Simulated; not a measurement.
## Geometry relaxation of Ti₁₂SbO₂₃ (part 1 of 6)

System: Ti₁₂SbO₂₃ (defect cell, 36 atoms in the cell).
Method: DFT, PBE, plane-wave PAW, default files, scalar-relativistic, spin-polarised.

The structure derives from an entry of the Crystallography Open Database. It belongs to a series of runs on one base structure; here: Sb on a O site, charge +0, ions relaxed.

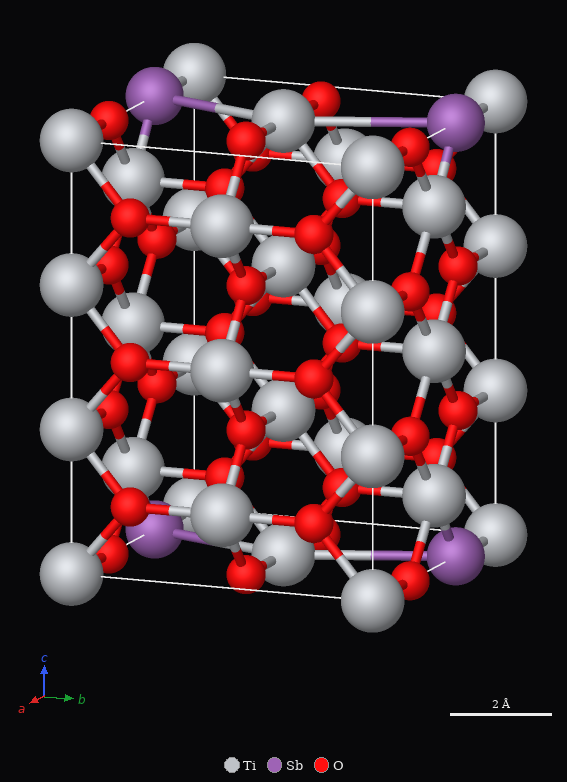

*The structure as given in the input (ball-and-stick view of the cell of the calculation, seen slightly off an axis). An atom can appear more than once, as a periodic image.*

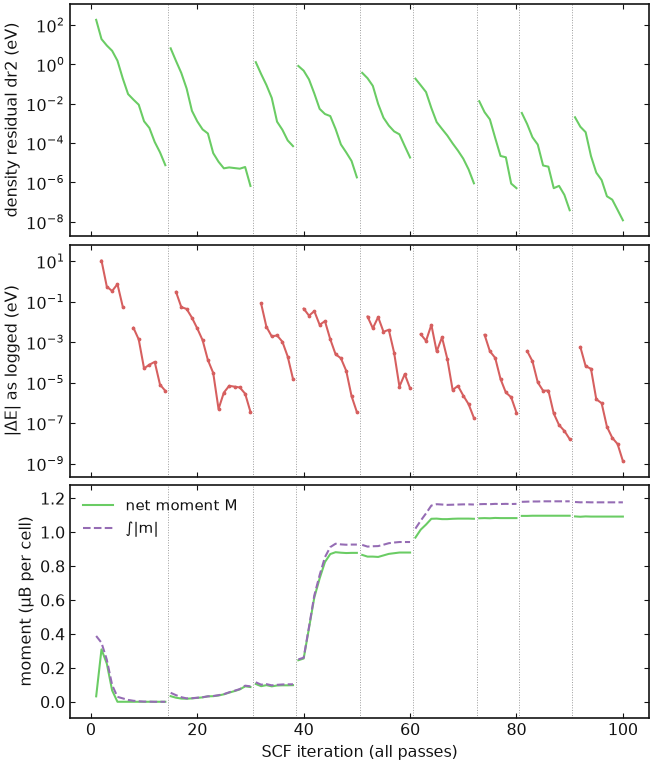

*Convergence of the self-consistent field: density residual dr2, size of the energy change and magnetic moment against the SCF iteration. The dotted lines part the SCF passes of the relaxation: geometry steps, rejected trials and re-solves on a re-selected basis.*

The 9 passes take 8 to 16 iterations each, 100 in all. The net moment goes from 0.0 to 1.1 μB per cell.

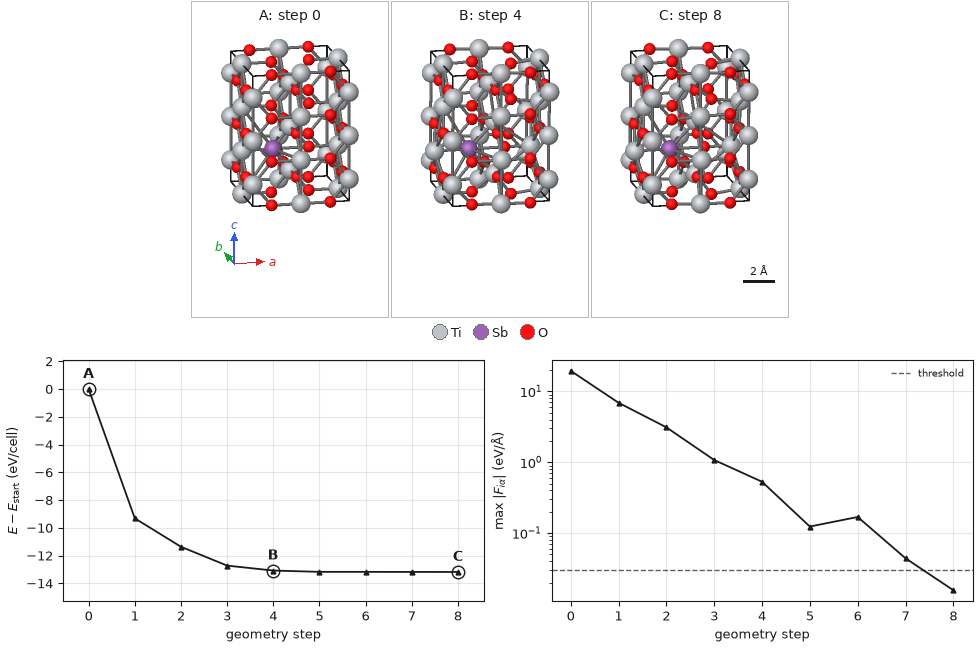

*Frames of the relaxation (ball-and-stick view of the cell of the calculation (origin shifted), seen slightly off an axis) above the curves, on which the letters mark them (the first geometry is step 0 here and step 1 in the log).*

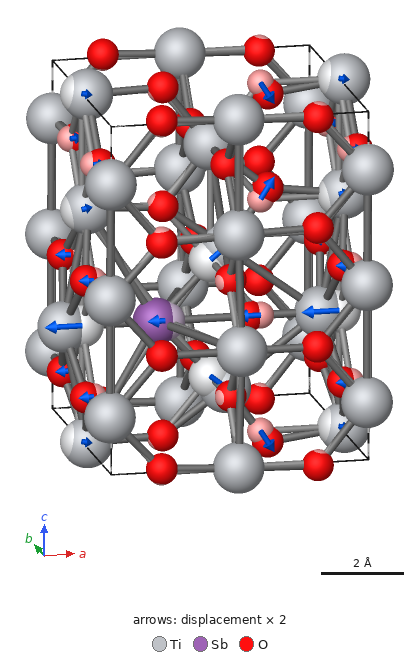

*Start (faint) and end (solid) with the displacements as blue arrows, magnified 2 times (ball-and-stick view of the cell of the calculation (origin shifted), seen slightly off an axis).*

After 8 geometry steps the energy has fallen by 13.172 eV per cell of the calculation. The largest force component goes from 20 to 0.016 eV/Å. The largest moves, 0.48 Å, are those of Ti7 and Ti9. By element the largest moves are Ti 0.48 Å, O 0.33 Å, Sb 0.22 Å. The cell doesn't change. Distances before and after: Ti7–Sb13 1.871 → 2.498 Å, Ti1–Ti7 3.568 → 2.989 Å, Ti7–Ti8 2.957 → 2.681 Å, Ti1–Sb13 2.101 → 2.351 Å. Among the angles that change: Ti7–O25–Ti9 98.8° → 144.0°, Ti7–O25–Sb13 49.4° → 72.0°, Ti1–O25–Ti7 130.6° → 108.0°. (Atoms are counted from 1 in the order of the input.)

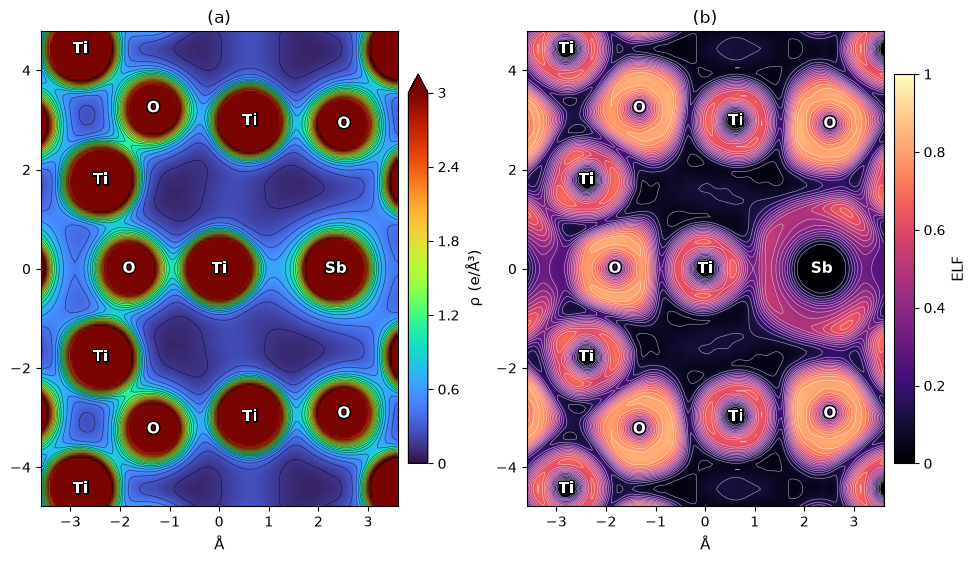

*(a) valence pseudo-density; (b) ELF on the (010) plane of the calculation cell.*

The section cuts through Ti, Sb and O sites. Ti–O (1.80 Å): ρ at the midpoint is about 1.1 e/Å³; the ELF peaks at about 0.80 in the valence shell of O, 0.5 Å from its nucleus, and drops to about 0.25 between the two atoms. Ti–Sb (2.35 Å): the density is about 0.64 e/Å³ at the midpoint; the ELF is about 0.45 at the midpoint. Ti–Ti (2.68 Å): ρ at the midpoint is about 0.27 e/Å³; the ELF is about 0.15 at the midpoint. Ti–O (1.88 Å): the density is about 0.84 e/Å³ at the midpoint; the ELF is about 0.20 at the midpoint. Ti–O (1.96 Å): ρ is about 0.68 e/Å³ halfway; the ELF is about 0.20 at the midpoint. Away from the nuclei the density in this plane falls to 0.08 e/Å³ at its lowest. The strong features right at Ti lie inside the PAW spheres (semicore, d or f shells) and say nothing about bonding. Core electrons are frozen (PAW), so the fields are smoothed inside the atomic spheres.

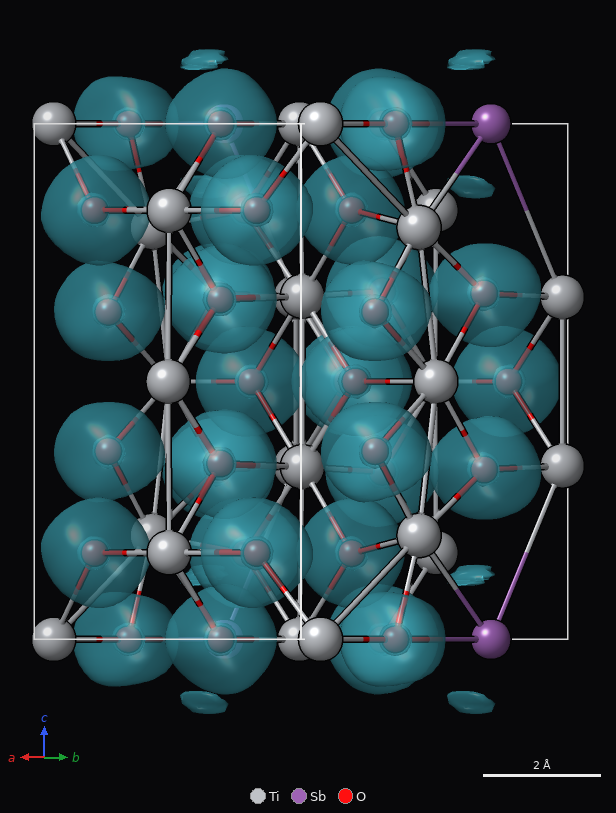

*Isosurface of the ELF at 0.6 (cyan), seen along [110]. Only the valence region is drawn (cores and ρ < 0.01 e/Å³ removed). Sticks mark near contacts. The outline is the calculation cell.*

Along the contacts the grid gives the following. Ti–O (1.80 Å): the ELF peaks at about 0.80 in the valence shell of O, 0.5 Å from its nucleus, and drops to about 0.25 between the two atoms. Sb–O (2.33 Å): the ELF is about 0.25 at the midpoint.

The input that produced these results follows, with the program's output.

## Input
```yaml
crystal:
  lattice:
    - [4.5922, 4.5922, 0.0]
    - [-4.5922, 4.5922, 0.0]
    - [0.0, 0.0, 8.8722]
  atoms:
    - { symbol: Ti, position: [0.0, 0.0, 0.0] }
    - { symbol: Ti, position: [0.0, 0.0, 0.3333333333] }
    - { symbol: Ti, position: [0.0, 0.0, 0.6666666667] }
    - { symbol: Ti, position: [0.5, 0.5, 0.0] }
    - { symbol: Ti, position: [0.5, 0.5, 0.3333333333] }
    - { symbol: Ti, position: [0.5, 0.5, 0.6666666667] }
    - { symbol: Ti, position: [0.5, 0.0, 0.1666666667] }
    - { symbol: Ti, position: [0.5, 0.0, 0.5] }
    - { symbol: Ti, position: [0.5, 0.0, 0.8333333333] }
    - { symbol: Ti, position: [0.0, 0.5, 0.1666666667] }
    - { symbol: Ti, position: [0.0, 0.5, 0.5] }
    - { symbol: Ti, position: [0.0, 0.5, 0.8333333333] }
    - { symbol: Sb, position: [0.3234375954, 0.0, 0.0], spin: 1.0 }
    - { symbol: O, position: [0.30496, 0.0, 0.3333333333] }
    - { symbol: O, position: [0.30496, 0.0, 0.6666666667] }
    - { symbol: O, position: [0.80496, 0.5, 0.0] }
    - { symbol: O, position: [0.80496, 0.5, 0.3333333333] }
    - { symbol: O, position: [0.80496, 0.5, 0.6666666667] }
    - { symbol: O, position: [0.5, 0.30496, 0.1666666667] }
    - { symbol: O, position: [0.5, 0.30496, 0.5] }
    - { symbol: O, position: [0.5, 0.30496, 0.8333333333] }
    - { symbol: O, position: [0.0, 0.80496, 0.1666666667] }
    - { symbol: O, position: [0.0, 0.80496, 0.5] }
    - { symbol: O, position: [0.0, 0.80496, 0.8333333333] }
    - { symbol: O, position: [0.69504, 0.0, 0.0] }
    - { symbol: O, position: [0.69504, 0.0, 0.3333333333] }
    - { symbol: O, position: [0.69504, 0.0, 0.6666666667] }
    - { symbol: O, position: [0.19504, 0.5, 0.0] }
    - { symbol: O, position: [0.19504, 0.5, 0.3333333333] }
    - { symbol: O, position: [0.19504, 0.5, 0.6666666667] }
    - { symbol: O, position: [0.5, 0.69504, 0.1666666667] }
    - { symbol: O, position: [0.5, 0.69504, 0.5] }
    - { symbol: O, position: [0.5, 0.69504, 0.8333333333] }
    - { symbol: O, position: [0.0, 0.19504, 0.1666666667] }
    - { symbol: O, position: [0.0, 0.19504, 0.5] }
    - { symbol: O, position: [0.0, 0.19504, 0.8333333333] }
magnetization:
  spin_polarized: true
kpoints:
  mp_grid: { grid: [3, 3, 2] }
scf:
  occupations: { method: fermi_dirac, width: 0.01 }
hamiltonian:
  xc: pbe
  pseudopotentials: { kind: paw }
output:
  forces: true
  stress: true
  populations: true
  efg:
    quadrupole_moments_barn: { Ti: 0.247, Sb: -0.543, O: -0.02558 }
    contact_densities: true
  write_density: true
  write_potential: true
  elf: true
  volumetric_format: npy
relax:
  f_tol: 0.03
  max_steps: 40
```

Run as:
```bash
dft run input.yaml --threads 4 --pin off --max-ram 10240MiB --backend cpu --events-out ev --progress --plain --runs-dir out
```

## Log
```
Warning: output.stress: scf.convergence.dr2_threshold = 1e-7 eV (the SCF's general default) is looser than the 3.6e-9 eV advised for a printed stress (1e-10 eV for each atom of the cell: 36). What an SCF threshold leaves in a stress goes as its square root, and in the free energy as the threshold itself, and one threshold admits the most on a small cell: of the crystals measured, under no hybrid functional and no lock of the moments, on runs that ended without the residual-converged pass, on stresses that held no estimate of that error, the worst erred by over 100 MPa in a component at 1e-7 eV an atom and by under 5 at 1e-10. Every solve of this run answers to scf.convergence.dr2_threshold, and the tensor of one is reported: a single SCF on the reported geometry and on this run's grids (its basis.xc_grid and basis.ecutrho_ratio typed), with scf.convergence.dr2_threshold at 3.6e-9 eV or tighter, prints it and tightens no other solve. Else set scf.convergence.dr2_threshold to 3.6e-9 eV or tighter. The threshold is an SCF's pass mark: one that does not reach it within its budget of iterations ends unconverged, or closes short of it on a stop that the run arms, and scf.convergence.dr2_threshold's page says what that costs each kind of run
Sb: output.efg is read without spin–orbit coupling, which moves field gradients at and beside such atoms by some per cent and up to a factor of two; PAW files take it under magnetization.noncollinear and magnetization.spin_orbit
Engine: dft, aarch64-unknown-linux-gnu
Pseudopotentials: kind: paw
Pseudopotential: Ti, paw, valence charge 12, recommended cutoff 420 eV (normal), Ti.paw
Pseudopotential: Sb, paw, valence charge 15, recommended cutoff 420 eV (normal), Sb.paw
Pseudopotential: O, paw, valence charge 6, recommended cutoff 420 eV (normal), O.paw
Functional definition: PBE
  parameter kappa = 0.804
  parameter beta = 0.06672455060314922
  exchange = pbe_x(kappa = kappa, mu = beta*pi^2/3)
  correlation = pbe_c(beta = beta)
Crystal: 36 atoms, lattice volume = 374.199 Å³
Basis set: ecut = 420 eV, 7337 PW (Γ), exchange–correlation on 90×90×120 points (8 copies of the dense FFT grid, shifted against one another)
Bands: 185, of which v1, the nominal top of the filled ones, is band 149 counted from 1 (148 counted from 0)
Symmetry: 4 space group operations
Space group: Pmm2 (ITA 25), of the structure as read, at distance tolerance 7.2e-5 Å
Magnetic group: BNS 25.57 (UNI 155), of the structure as read, at distance tolerance 7.2e-5 Å
k-points: 8 of 18 (time reversal used)
Non-local potential: Ti, projectors of the file, l = 0: 3, l = 1: 2, l = 2: 3, l = 3: 1
Non-local potential: Sb, projectors of the file, l = 0: 2, l = 1: 2, l = 2: 2, l = 3: 2
Non-local potential: O, projectors of the file, l = 0: 2, l = 1: 2, l = 2: 1
PAW form: soft (Blöchl's): semilocal exchange-correlation on the pseudo side does not see the compensation charge
PAW one-centre angular grid: Ti, 590 points (default); XC on 64 Gauss nodes
PAW one-centre angular grid: Sb, 590 points (default); XC on 64 Gauss nodes
PAW one-centre angular grid: O, 110 points (default); XC on 64 Gauss nodes
Initial density: superposition of atomic densities (chi_scale 0.1, normalization cell, long waves kept (reshape's long-wave potential 0.61 eV rms))
Starting moments: Σ|m| = 1 μB on 1 of 36 sites
Initial wavefunctions: pseudopotential atomic-orbital guess
Functional: x = pbe(κ = 0.804, μ = 0.2195149727645171), c = pbe(β = 0.06672455060314922)
```

Time and hardware: the run behind this (36 atoms in its input) took 10 min of wall time on 4 threads of Arm Neoverse V2, with a peak memory of 2.4 GiB. The host was shared with other jobs. The program was a development build.
